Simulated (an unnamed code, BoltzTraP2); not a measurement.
## ZnCdSeS: band edges, effective masses and transport

How do electrons and holes move in ZnCdSeS? Find the band edges, their curvature and the transport coefficients against doping.

Method: DFT PBEsol, scalar-relativistic, plane waves, PAW, in the unnamed code.

### 1. The structure

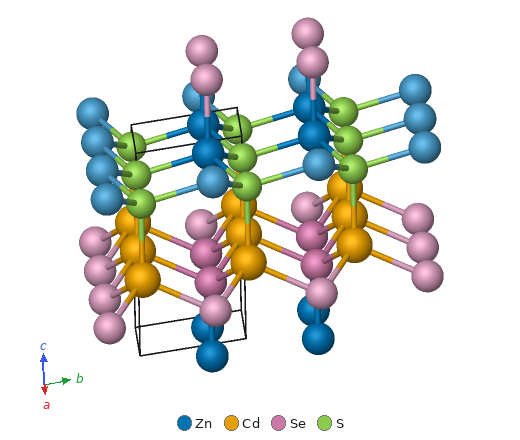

The cell as given, slightly off an axis (zinc blue, cadmium orange, selenium pink, sulfur green). 2×2×1 cells are drawn. Some periodic images of atoms are drawn too.

Coordinates:

```cif
data_structure
_symmetry_space_group_name_H-M 'P 1'
_symmetry_Int_Tables_number 1
_cell_length_a 4.1075
_cell_length_b 4.1075
_cell_length_c 6.8276
_cell_angle_alpha 90.000
_cell_angle_beta 90.000
_cell_angle_gamma 120.000
_cell_volume 99.76
loop_
_atom_site_label
_atom_site_type_symbol
_atom_site_fract_x
_atom_site_fract_y
_atom_site_fract_z
_atom_site_occupancy
Zn1 Zn 0.33333 0.66667 0.98950 1
Cd2 Cd 0.00000 0.00000 0.51697 1
Se3 Se 0.33333 0.66667 0.35357 1
S4 S 0.00000 0.00000 0.89196 1
```

### 2. A first look on a coarse mesh

A coarse mesh with broad smearing shows cheaply whether there is a gap and how far the cell is from rest. The later settings follow from it.

Contents of input.yaml:

```yaml
crystal:
  lattice:
    - [4.107523, 0.0, 0.0]
    - [-2.053761, 3.557219, 0.0]
    - [0.0, 0.0, 6.827649]
  atoms:
    - { symbol: Zn, position: [0.333333, 0.666667, 0.989503] }
    - { symbol: Cd, position: [0.0, 0.0, 0.51697] }
    - { symbol: Se, position: [0.333333, 0.666667, 0.353565] }
    - { symbol: S, position: [0.0, 0.0, 0.891962] }
kpoints:
  mp_grid: { grid: [6, 6, 4] }
hamiltonian:
  xc: pbesol
scf:
  occupations: { method: gaussian, width: 0.1 }
output:
  forces: true
  stress: true
  eigenvalues: true
```

Command:

```console
dft run input.yaml --threads 2 --pin off --max-ram 5120MiB --backend cpu --events-out ev --progress --plain --runs-dir out
```

Numbers of over 12 decimals in the logs are rounded to 6 here.

The log of the run:

```text
Warning: the atoms were moved onto the symmetric positions of the space group found under crystal.symmetry.tolerance 1.0e-5 (fractional; no operation is sought that the atoms, as they stand in a round, miss by more than twice it, and no atom is moved by as much as it), and the run uses the moved positions. Before a round's move an operation carried an atom to 2.05e-6 Å from where it should land, the largest such dist [...]
Engine: dft, x86_64-unknown-linux-gnu
Pseudopotentials: kind: paw
Pseudopotential: Zn, paw, valence charge 12, recommended cutoff 420 eV (normal), Zn.paw
Pseudopotential: Cd, paw, valence charge 20, recommended cutoff 420 eV (normal), Cd.paw
Pseudopotential: Se, paw, valence charge 16, recommended cutoff 420 eV (normal), Se.paw
Pseudopotential: S, paw, valence charge 6, recommended cutoff 420 eV (normal), S.paw
Functional definition: PBEsol
  exchange = pbesol_x
  correlation = pbesol_c
Crystal: 4 atoms, lattice volume = 99.761 Å³
Basis set: ecut = 420 eV, 1943 PW (Γ), exchange–correlation on 60×60×96 points (8 copies of the dense FFT grid, shifted against one another)
Bands: 33, of which v1, the nominal top of the filled ones, is band 27 counted from 1 (26 counted from 0)
Symmetry: 6 space group operations
Space group: P3m1 (ITA 156), of the structure as read, at distance tolerance 4.6e-5 Å
k-points: 24 of 144 (time reversal used)
Non-local potential: Zn, projectors of the file, l = 0: 2, l = 1: 2, l = 2: 3, l = 3: 1
Non-local potential: Cd, projectors of the file, l = 0: 3, l = 1: 2, l = 2: 2, l = 3: 1
Non-local potential: Se, projectors of the file, l = 0: 2, l = 1: 2, l = 2: 3, l = 3: 1
Non-local potential: S, projectors of the file, l = 0: 2, l = 1: 2, l = 2: 2
PAW form: soft (Blöchl's): semilocal exchange-correlation on the pseudo side does not see the compensation charge
PAW frozen core: Zn, regenerated for the run's functional, and the local potential with it (the file was generated under x = pbe(κ = 0.804, μ = 0.219515), c = pbe(β = 0.066725))
PAW frozen core: Cd, regenerated for the run's functional, and the local potential with it (the file was generated under x = pbe(κ = 0.804, μ = 0.219515), c = pbe(β = 0.066725))
PAW frozen core: Se, regenerated for the run's functional, and the local potential with it (the file was generated under x = pbe(κ = 0.804, μ = 0.219515), c = pbe(β = 0.066725))
PAW frozen core: S, regenerated for the run's functional, and the local potential with it (the file was generated under x = pbe(κ = 0.804, μ = 0.219515), c = pbe(β = 0.066725))
PAW one-centre angular grid: Zn, 590 points (default); XC on 64 Gauss nodes
PAW one-centre angular grid: Cd, 590 points (default); XC on 64 Gauss nodes
PAW one-centre angular grid: Se, 590 points (default); XC on 64 Gauss nodes
PAW one-centre angular grid: S, 110 points (default); XC on 64 Gauss nodes
Initial density: superposition of atomic densities (neutral atoms: chi_scale 0, normalization atom), corrected by the library's trained network
Initial wavefunctions: pseudopotential atomic-orbital guess
Functional: x = pbesol(κ = 0.804, μ = 0.123457), c = pbesol(β = 0.046)
SCF iter   1: F=—  HF=-17776.461404 eV  |F-HF|=—  |Δ(HF+E_count)|=         —  Δρ=4.43e-3  dr2=2.52e-2  ethr=1.77e-3  ⟨swp⟩=5.8  Hψ=3021  notcnv=0
preconditioner: auto → Resta (q_TF=auto, 2.463 Å⁻¹)  ε∞=5.1  [insulator: Δε(μ)=0.441 eV  Ē_g=11.031 eV  σ=0.100 eV  W_gap=1.00  n_scr=22 (ndim 8)  ℏωp=22.3 eV  f_vac=0.129  D(μ)=0.00/eV (n_scr^D=0)  ε∞_Penn≈5.1]
SCF iter   2: F=—  HF=-17776.455145 eV  |F-HF|=—  |Δ(HF+E_count)|=   6.26e-3  Δρ=1.67e-3  dr2=4.56e-3  ethr=4.67e-5  ⟨swp⟩=3.0  Hψ=1593  notcnv=0
SCF iter   3: F=—  HF=-17776.454285 eV  |F-HF|=—  |Δ(HF+E_count)|=   8.60e-4  Δρ=7.84e-4  dr2=5.80e-4  ethr=8.44e-6  ⟨swp⟩=2.0  Hψ=1119  notcnv=0
automatic band count: iteration 3 solves 32 bands in place of 33: the levels show a gap, and the empty bands left out lie too high to hold charge; the band table lists the bands solved (type scf.n_extra_bands for more)
SCF iter   4: F=—  HF=-17776.454209 eV  |F-HF|=—  |Δ(HF+E_count)|=   7.57e-5  Δρ=3.52e-4  dr2=1.32e-4  ethr=1.07e-6  ⟨swp⟩=2.0  Hψ=993  notcnv=0
SCF iter   5: F=—  HF=-17776.454254 eV  |F-HF|=—  |Δ(HF+E_count)|=   4.47e-5  Δρ=1.32e-4  dr2=2.84e-5  ethr=2.45e-7  ⟨swp⟩=2.0  Hψ=1017  notcnv=0
SCF iter   6: F=—  HF=-17776.454262 eV  |F-HF|=—  |Δ(HF+E_count)|=   7.64e-6  Δρ=5.26e-5  dr2=3.56e-6  ethr=5.26e-8  ⟨swp⟩=2.4  Hψ=1227  notcnv=0
SCF iter   7: F=—  HF=-17776.454268 eV  |F-HF|=—  |Δ(HF+E_count)|=   6.22e-6  Δρ=1.78e-5  dr2=3.89e-7  ethr=6.59e-9  ⟨swp⟩=2.0  Hψ=1305  notcnv=0
SCF iter   8: F=-17776.454269 eV  HF=-17776.454269 eV  |F-HF|=8.88e-8  |Δ(HF+E_count)|=   6.01e-7  Δρ=7.15e-6  dr2=5.97e-8  ethr=1.85e-10  ⟨swp⟩=7.0  Hψ=3348  notcnv=0
SCF 1 converged in 8 iterations: F = -17776.454269 eV  dr2 = 5.97e-8
  greatest PAW one-centre occupation: 1.000 electrons in one spin orbital (limit 2), on the Cd atom at site 1 (counted from 0), in its partial waves of l = 0
SCF converged after 8 iterations
Free energy (F): -17776.454269 eV
Harris-Foulkes:  -17776.454269 eV  (|F-HF|=8.88e-8)
Internal energy: -17776.454264 eV  (E = F + TS)
E sigma→0 (E₀):  -17776.454266 eV
Entropy (-TS):   -0.000004 eV (-0.001 meV/atom)
Fermi energy:    6.673071 eV
--- Per-component energies (eV) ---
  E_band       = -919.102957
  E_kinetic    = 858.732611
  E_local      = -9021.107173  (includes V_loc(G=0)·N_el)
  E_nonlocal   = 89.197277
  E_hartree    = 4168.177243
  E_xc         = -508.492412
  E_vxc        = -456.298619  (∫ρ·V_xc dr)
  E_paw        = -8258.565512  (= ΣΔE_a)
  E_vpaw       = -725.980040  (= ΣTr[D̂ρ^β])
  E_aug_tail   = -0.000924  (compensation charges beyond the density's cutoff)
  E_ewald      = -5106.605086
  E_core_change = 2.209714  (= ΣΔE_core)
  E_smearing   = -0.000004  (= −TS)
  E_closure    = 0.000000  (closes the sum)
  Σ components = -17776.454269   (vs F -17776.454269, Δ=0.00e0)
--- Forces (eV/Å), atoms counted from 1 ---
  atom   1  Zn    -0.00000000     0.00000000     0.06240774
  atom   2  Cd     0.00000000    -0.00000000    -0.04741419
  atom   3  Se    -0.00000000     0.00000000     0.03909976
  atom   4  S      0.00000000    -0.00000000    -0.05405931
  max |Σ_I F_I| component: 3.40e-5 eV/Å
--- Stress (GPa, compression-positive) ---
       -3.315502       0.000000      -0.000000
        0.000000      -3.315502       0.000000
       -0.000000       0.000000      -3.396779
  P = ⅓ Tr σ = -3.3426 GPa (-33.426 kbar)
--- Band table (eV; the first three rows and the last of 24) ---
  k-point 0: bands = [... 23 lower, 5.0521, 5.8761, 6.4303, 6.4303, 6.9015, 8.7731, 11.9982, 11.9982, ... 1 higher]
  k-point 1: bands = [... 23 lower, 5.1012, 5.1012, 6.3617, 6.3617, 7.7698, 8.9519, 11.7185, 12.0547, ... 1 higher]
  k-point 2: bands = [... 23 lower, 5.1558, 5.1558, 6.2878, 6.2878, 8.2111, 9.2692, 11.3138, 12.1372, ... 1 higher]
  k-point 23: bands = [... 23 lower, 3.1848, 3.9981, 4.8512, 4.9971, 9.8598, 9.9830, 11.4680, 11.6996, ... 1 higher]
```

Elapsed: 1.9 s, on 2 threads of Intel Xeon 6975P-C (Granite Rapids), shared host; peak memory 0.45 GiB.

Numbers from this step:

| Property | Result |
| --- | --- |
| free energy | -17776.4543 eV |
| pressure | -3.343 GPa |
| energy per atom | -4444.1136 eV |
| volume per atom | 24.94 Å³ |
| VBM k | 0, 0, 0 |
| CBM k | 0, 0, 0 |
| gap on the ground-state mesh | 0.4713 eV |
| direct gap on the ground-state mesh | 0.4713 eV |

Force by atom:

| atom | x (eV/Å) | y (eV/Å) | z (eV/Å) | size |
| --- | --- | --- | --- | --- |
| Zn1 | 0.0000 | 0.0000 | 0.0624 | 0.0624 |
| Cd2 | 0.0000 | 0.0000 | -0.0474 | 0.0474 |
| Se3 | 0.0000 | 0.0000 | 0.0391 | 0.0391 |
| S4 | 0.0000 | 0.0000 | -0.0541 | 0.0541 |

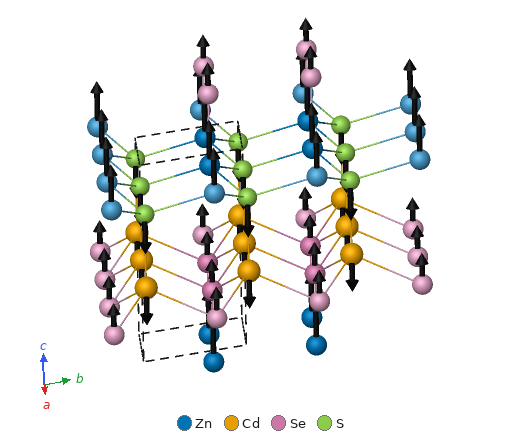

Force as arrows, the longest 0.0624 eV/Å. 2×2×1 cells are drawn. Some periodic images of atoms are drawn too.

The cell starts stretched (-3.3 GPa), and the mesh shows a gap of 0.47 eV.

### 3. Relaxing the structure

Gaps and masses hang on the geometry, which is therefore relaxed at this level first.

input.yaml, the sections that differ from step 2:

```yaml
kpoints:
  mp_grid: { grid: [12, 12, 6] }
scf:
  occupations: { method: gaussian, width: 0.02 }
output:
  forces: true
  stress: true
  eigenvalues: true
  write_density: true
  write_potential: true
  elf: true
  volumetric_format: npy
relax:
  adjacent_minimum: "off"
  f_tol: 0.005
  max_steps: 80
  cell: { stress_tol: 0.05 }
# crystal, hamiltonian: as in step 2
```

The log of the run:

```text
[...]
Crystal: 4 atoms, lattice volume = 99.761 Å³
Basis set: ecut = 420 eV, 1943 PW (Γ), exchange–correlation on 60×60×96 points (8 copies of the dense FFT grid, shifted against one another)
Bands: 33, of which v1, the nominal top of the filled ones, is band 27 counted from 1 (26 counted from 0)
Symmetry: 6 space group operations
[...]
k-points: 100 of 864 (time reversal used)
[...]
SCF iter   1: F=—  HF=-17776.466433 eV  |F-HF|=—  |Δ(HF+E_count)|=         —  Δρ=4.51e-3  dr2=2.63e-2  ethr=1.77e-3  ⟨swp⟩=6.3  Hψ=13468  notcnv=0
[...]
SCF iter   8: F=-17776.459008 eV  HF=-17776.459008 eV  |F-HF|=9.31e-8  |Δ(HF+E_count)|=   7.61e-7  Δρ=7.23e-6  dr2=5.87e-8  ethr=1.85e-10  ⟨swp⟩=12.0  Hψ=24392  notcnv=0
SCF 1 converged in 8 iterations: F = -17776.459008 eV  dr2 = 5.87e-8
[...]
relax step   1: F+E_penalty+E_count = -17776.45900801 eV  Δ(F+E_penalty+E_count) = +0.000e0 eV  max|allowed force component| = 5.971e-2 eV/Å  Δτ_max = 0.0000 Å  P = -3.345 GPa  Ω = 99.761 Å³  (8 SCF iters, dr2 threshold 1.00e-7 eV, accepted)
Crystal: 4 atoms, lattice volume = 94.060 Å³
Basis set: ecut = 420 eV, 1823 PW (Γ), exchange–correlation on 60×60×96 points (8 copies of the dense FFT grid, shifted against one another)
[...]
iter 1 solved again at ethr=8.34e-6 eV; its pass at ethr=3.10e-3 eV (dr2=4.51e-3 eV) is discarded
[...]
SCF iter   7: F=-17776.519943 eV  HF=-17776.519943 eV  |F-HF|=2.27e-7  |Δ(HF+E_count)|=   1.92e-6  Δρ=1.00e-5  dr2=1.14e-7  ethr=7.41e-10  ⟨swp⟩=10.3  Hψ=27467  notcnv=0
SCF 2 converged in 7 iterations: F = -17776.519943 eV  dr2 = 1.14e-7
  Residual-converged pass: ⟨swp⟩=1.0  Hψ=3702  notcnv=0  max |occ|·‖R‖ = 7.0e-9 eV (tolerance 1.0e-8 eV)  dr2=1.14e-7  dr2_onsite=2.06e-8  max |Δocc| = 3.9e-132
relax step   2: F+E_penalty+E_count = -17776.51994350 eV  Δ(F+E_penalty+E_count) = -6.094e-2 eV  max|allowed force component| = 2.583e-1 eV/Å  Δτ_max = 0.0173 Å  P = +0.023 GPa  Ω = 94.060 Å³  energy of the carried Pulay correction = +1.250e-3 eV  (7 SCF iters, dr2 threshold 4.00e-7 eV, accepted)
Crystal: 4 atoms, lattice volume = 93.630 Å³
[...]
SCF iter   7: F=-17776.526910 eV  HF=-17776.526910 eV  |F-HF|=3.33e-8  |Δ(HF+E_count)|=   1.14e-8  Δρ=8.18e-6  dr2=1.09e-7  ethr=7.41e-10  ⟨swp⟩=9.2  Hψ=24288  notcnv=0
SCF 3 converged in 7 iterations: F = -17776.526910 eV  dr2 = 1.09e-7
[...]
relax step   3: F+E_penalty+E_count = -17776.52690960 eV  Δ(F+E_penalty+E_count) = -6.966e-3 eV  max|allowed force component| = 4.776e-2 eV/Å  Δτ_max = 0.0311 Å  P = +0.023 GPa  Ω = 93.630 Å³  energy of the carried Pulay correction = +1.347e-3 eV  (7 SCF iters, dr2 threshold 4.00e-7 eV, accepted)
[...]
relax step   4: F+E_penalty+E_count = -17776.52716043 eV  Δ(F+E_penalty+E_count) = -2.508e-4 eV  max|allowed force component| = 8.466e-3 eV/Å  Δτ_max = 0.0048 Å  P = -0.006 GPa  Ω = 93.668 Å³  energy of the carried Pulay correction = +1.338e-3 eV  (5 SCF iters, dr2 threshold 1.43e-7 eV, accepted)
[...]
relax step   5: F+E_penalty+E_count = -17776.52717872 eV  Δ(F+E_penalty+E_count) = -1.829e-5 eV  max|allowed force component| = 3.312e-3 eV/Å  Δτ_max = 0.0012 Å  P = +0.001 GPa  Ω = 93.652 Å³  energy of the carried Pulay correction = +1.342e-3 eV  (5 SCF iters, dr2 threshold 4.48e-9 eV, accepted)
Basis set: ecut = 420 eV, 1835 PW (Γ), exchange–correlation on 54×54×90 points (8 copies of the dense FFT grid, shifted against one another)
[...]
SCF iter   7: F=-17776.525814 eV  HF=-17776.525814 eV  |F-HF|=0.00e0  |Δ(HF+E_count)|=  7.28e-12  Δρ=1.77e-7  dr2=2.16e-11  ethr=1.00e-12  ⟨swp⟩=6.0  Hψ=15776  notcnv=0
SCF 6 converged in 7 iterations: F = -17776.525814 eV  dr2 = 2.16e-11
relax step   6: F+E_penalty+E_count = -17776.52581413 eV  Δ(F+E_penalty+E_count) = +1.365e-3 eV  max|allowed force component| = 3.283e-3 eV/Å  Δτ_max = 0.0000 Å  P = +0.001 GPa  Ω = 93.652 Å³  stress off target by 6.15e-3 GPa  SCF on the basis re-selected at this cell (its energy is not comparable with the rows above)  (7 SCF iters)
basis re-selected at this cell: Δ(F+E_penalty+E_count) = +1.365e-3 eV, ΔP = -0.000 GPa vs the last step (what re-selecting the basis moved, of the pressure what is left beyond the Pulay correction that the steps carried, after the strain that the cell walked since its last selection, with what the two solves' SCF thresholds leave and, on support functions, any second-order correction that the steps lacked; it is no measure of the basis error at this ecutwfc). The dense FFT grid was sized anew with the basis: this SCF ran on 27×27×45 points, the steps before it on 30×30×48, so part of this shift can come from that change (see relax.cell in the input reference). [rest of the remark cut]
SCF converged after 7 iterations
Free energy (F): -17776.525814 eV
[...]
Internal energy: -17776.525814 eV  (E = F + TS)
E sigma→0 (E₀):  -17776.525814 eV
Fermi energy:    7.629954 eV
[...]
--- Forces (eV/Å), atoms counted from 1 ---
  atom   1  Zn    -0.00000000     0.00000000     0.00328227
  atom   2  Cd     0.00000000    -0.00000000     0.00089598
  atom   3  Se    -0.00000000     0.00000000    -0.00236309
  atom   4  S      0.00000000    -0.00000000    -0.00181654
  max |Σ_I F_I| component: 1.38e-6 eV/Å
--- Stress (GPa, compression-positive) ---
        0.003980      -0.000000      -0.000000
       -0.000000       0.003980      -0.000000
       -0.000000       0.000000      -0.006148
  P = ⅓ Tr σ = 0.0006 GPa (0.006 kbar)
--- Band table (eV; the first three rows and the last of 100) ---
  k-point 0: bands = [... 23 lower, 5.8118, 6.6886, 7.3332, 7.3332, 7.9262, 9.7839, 12.8405, 12.8405, ... 2 higher]
  k-point 1: bands = [... 23 lower, 5.8380, 6.0470, 7.2953, 7.2953, 8.4538, 9.8648, 12.7940, 12.8671, ... 2 higher]
  k-point 2: bands = [... 23 lower, 5.8944, 5.8944, 7.2155, 7.2155, 9.0335, 10.1306, 12.3715, 12.9350, ... 2 higher]
  k-point 99: bands = [... 23 lower, 3.7139, 4.6445, 5.5324, 5.7223, 10.7917, 10.8786, 12.2454, 12.7576, ... 2 higher]
--- Relaxed structure (5 steps of the walk, 5 accepted, 1 SCFs on fresh bases) ---
  F+E_penalty+E_count = -17776.52581413 eV   max|allowed force component| = 3.283e-3 eV/Å   (the final SCF, on the basis selected at the relaxed cell)
  cell:  # Å, volume = 93.6521 Å³
    - [4.010871, -2.8188248538837005e-7, 2.962572453200221e-18]
    - [-2.005435, 3.473516, -5.9251449064004485e-18]
    - [4.924477145389108e-18, -8.529446000887343e-18, 6.722172]
  atoms:
    - { symbol: Zn, position: [0.333333, 0.666667, 0.989364] }
    - { symbol: Cd, position: [1.8503725900345803e-17, -2.7630114743457913e-17, 0.519010] }
    - { symbol: Se, position: [0.333333, 0.666667, 0.351693] }
    - { symbol: S, position: [1.8503725900345816e-17, -2.77572853822696e-17, 0.891934] }
```

It took 45 s on 2 threads; peak memory 0.65 GiB.

The steps of the relaxation:

| step | energy less that of the first step (eV) | largest force component (eV/Å) | pressure (GPa) | volume (Å³) |
| --- | --- | --- | --- | --- |
| 1 | 0.0000 | 0.0597 | -3.34 | 99.76 |
| 2 | -0.0609 | 0.2583 | 0.02 | 94.06 |
| 3 | -0.0679 | 0.0478 | 0.02 | 93.63 |
| 4 | -0.0682 | 0.0085 | -0.01 | 93.67 |
| 5 | -0.0682 | 0.0033 | 0.00 | 93.65 |
| 6* | -0.0668 | 0.0033 | 0.00 | 93.65 |

Relaxation steps marked * repeat the geometry before them on a plane-wave basis chosen anew for their cell, so energy and pressure can jump there.

Forces are held to the 6 operations that the run works with; a distortion that breaks them can't arise in this run.

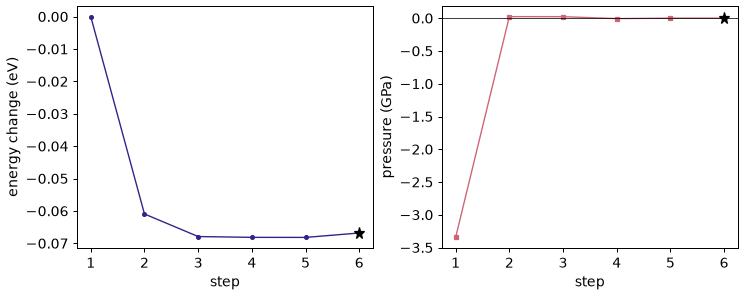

Energy and pressure along the relaxation. Stars mark steps on a basis chosen anew.

| conventional cell, symmetrised | before | after | change |
| --- | --- | --- | --- |
| a (Å) | 4.108 | 4.011 | -2.4 % |
| b (Å) | 4.108 | 4.011 | -2.4 % |
| c (Å) | 6.828 | 6.722 | -1.5 % |
| volume (Å³/atom) | 24.94 | 23.41 | -6.1 % |

The atoms that moved most (Å, as changes of fractional coordinates times the final cell):

| atom | dx | dy | dz | length |
| --- | --- | --- | --- | --- |
| Cd2 | 0.000 | 0.000 | 0.014 | 0.014 |
| Se3 | 0.000 | 0.000 | -0.013 | 0.013 |

The relaxed structure:

```xyz
4
Lattice="4.0109 0.0000 0.0000 -2.0054 3.4735 0.0000 0.0000 0.0000 6.7222" Properties=species:S:1:pos:R:3 pbc="T T T"
Zn    0.0000    2.3157    6.6507
Cd    0.0000    0.0000    3.4889
Se    0.0000    2.3157    2.3641
S     0.0000    0.0000    5.9957
```

Numbers from this step:

- free energy: -17776.5258 eV
- pressure: 6.04e-4 GPa
- energy per atom: -4444.1315 eV
- volume per atom: 23.41 Å³
- gap on the ground-state mesh: 0.5930 eV
- direct gap on the ground-state mesh: 0.5930 eV

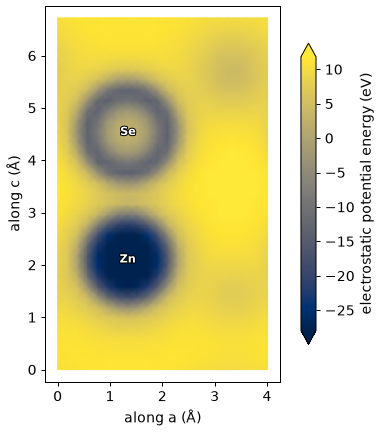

Electrostatic potential energy in the ac plane at fractional y = 0.667, with atoms of Zn and Se within 0.2 Å of it. With pseudopotentials it is smooth inside the atoms' cores, unlike the true potential. The map starts off the cell's origin, so that atoms lie inside it.

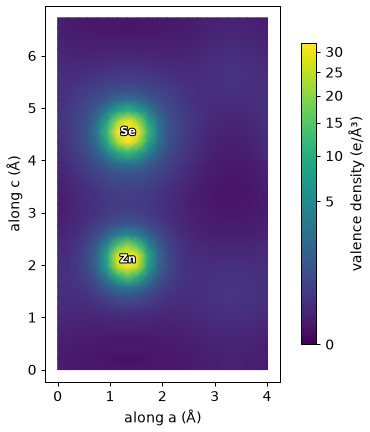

Valence density in the ac plane at fractional y = 0.667, with atoms of Zn and Se within 0.2 Å of it. It is the smooth field of the valence electrons, not physical close to the nuclei. The map starts off the cell's origin, so that atoms lie inside it. The colour scale is stretched toward low values.

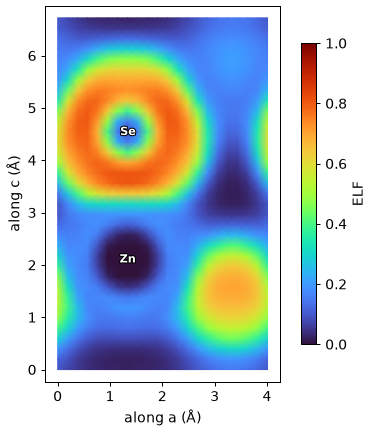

ELF in the ac plane at fractional y = 0.667, with atoms of Zn and Se within 0.2 Å of it. It is the smooth field of the valence electrons, not physical close to the nuclei. The map starts off the cell's origin, so that atoms lie inside it.

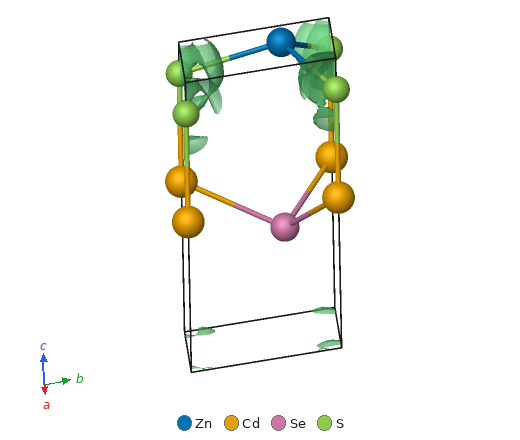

Surface of ELF = 0.84.

The relaxation ends with a largest force component of 0.0033 eV/Å and a pressure of 0.00 GPa.

[end of part 1 of 3]

[Launcher and loader lines and one remark on files are left out of these logs.]

[Logs are printed without paths, hosts, clocks, repeated set-up lines and the standing remarks that a program may print on its own settings, such as how far it seeks lower states.]

[Hosts, paths, dates, database ids (printed as entryN), source tags and the programs' standing remarks are cut or masked in the printed files.]
